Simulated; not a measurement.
# CHAl (singlet): inputs that go wrong

2 inputs are run for CHAl (singlet) as typed; the log has to tell whether the result can be used and what must change.

Computed with an electronic-structure code, Gaussian basis. Level: the settings change from run to run.

16 further runs of the same task are left out: 7 that didn't finish, 9 set aside as unsound or not needed.

### Step 1. What is computed

The geometry is a PBE0/def2-TZVP stationary point (not a proven minimum).

3 atoms, charge 0, spin multiplicity 1.

Atoms are counted from 1 here; the program's logs count them from 0.

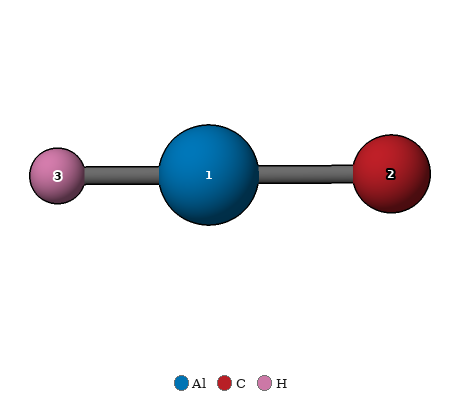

The structure; aluminium blue, carbon red, hydrogen pink; atoms are numbered from 1 in the order of the file.

### Step 2. Attempt 1

File in.yaml:

```yaml
crystal:
  periodic: [false, false, false]
  atoms:
    - {symbol: Al, position_ang: [0.000000, 0.000000, 0.110806]}
    - {symbol: C, position_ang: [0.000000, 0.000000, -1.812723]}
    - {symbol: H, position_ang: [0.000000, 0.000000, 1.701917]}
basis:
  gaussian: {orbitals: def2-mTZVP}
magnetization: {spin_polarized: true, initial_magnetization: 0}
correlation: {method: ccsd, electrons: outside_noble_gas}
scf: {omitted_lower_state_checks: [cluster_reference]}
multiplicity: 3
```

Run with:

```
> dft run in.yaml --threads 1 --pin off --events-out ev --progress --plain --max-ram 2393MiB
```

Standard output:

```text
Error: YAML parse error: error: line 12 column 1: unknown field `multiplicity`, expected one of crystal, accuracy, basis, kpoints, hamiltonian, magnetization, projection, total_charge, correlation, batch, efield, external_charges, scf, relax, neb, saddle, md, ramp, phonons, dielectric, real_time, elastic, magnetic_configurations, gw, evaluate, workflow, output, checkpoint, execution
  --> <input>:12:1
   |
10 | correlation: {method: ccsd, electrons: outside_noble_gas}
11 | scf: {omitted_lower_state_checks: [cluster_reference]}
12 | multiplicity: 3
   | ^ unknown field `multiplicity`, expected one of crystal, accuracy, basis, kpoints, hamiltonian, magnetization, projection, total_charge, correlation, batch, efield, external_charges, scf, relax, neb, saddle, md, ramp, phonons, dielectric, real_time, elastic, magnetic_configurations, gw, evaluate, workflow, output, checkpoint, execution
```

Wall time 0.03 s (1 thread of Intel Xeon Platinum 8488C, shared host).

**Diagnosis.** The run was refused. The input holds a key that the program doesn't read here. Fix: remove it or spell it as the reference does.

### Step 3. Attempt 2

File in.yaml:

```yaml
crystal:
  periodic: [false, false, false]
  atoms:
    - {symbol: Al, position_ang: [0.000000, 0.000000, 0.110806]}
    - {symbol: C, position_ang: [0.000000, 0.000000, -1.812723]}
    - {symbol: H, position_ang: [0.000000, 0.000000, 1.701917]}
basis:
  gaussian: {orbitals: def2-TZVP}
correlation: {active_space: {ras: {orbitals: [10, 0, 64], electrons: 17, max_holes: 2, max_particles: 2}, fixed_orbitals: true}}
scf: {lower_state_search: off}
```

Launched as before.

Standard output:

```text
Functional definition: HF
  name "HF"
  cite "Fock, Z. Phys. 61, 126 (1930) doi:10.1007/BF01340294"
  parent pbe
  exchange = exact_x
  correlation = 0
these checks for a lower state are left out or cut short: stability, starts, cluster_reference, orbital_swaps, neighbouring_geometries, increment
476 factors; integrals over basis functions are off by at most 1.2e-3 eV
mean field evaluation 1: about -7621.6890 eV, gradient 1.5e1 eV
mean field evaluation 2: about -7621.6904 eV, gradient 1.5e1 eV
mean field evaluation 4: about -7622.6708 eV, gradient 2.4e0 eV
mean field evaluation 8: about -7622.7214 eV, gradient 1.7e-1 eV
mean field -7622.72219941 eV, -280.1298739618 hartree, gradient 3.3e-6 eV, S^2 0.000000; 0 other end points of the search recorded, 0 dependent functions left out
reference -7622.72219941 eV, -280.1298739618 hartree; 10, 10 occupied and 64, 64 virtual orbitals, 476 factors
Error: 17 electrons in 74 orbitals form no window around the highest filled level of the reference
```

Wall time 0.27 s (1 thread of Intel Xeon Platinum 8488C, shared host).

Diagnosis: The run stopped with an error. The electron count of the restricted space is wrong. Fix: count the correlated electrons again.

### Step 4. How the runs ended

| attempt | level | ended | cause | time |
| --- | --- | --- | --- | --- |
| 1 | CCSD on UHF/def2-mTZVP | refused | the input holds a key that the program doesn't read here | 0.03 s |
| 2 | CISD/def2-TZVP | stopped by an error | the electron count of the restricted space is wrong | 0.27 s |

1 refused, 1 stopped by an error.
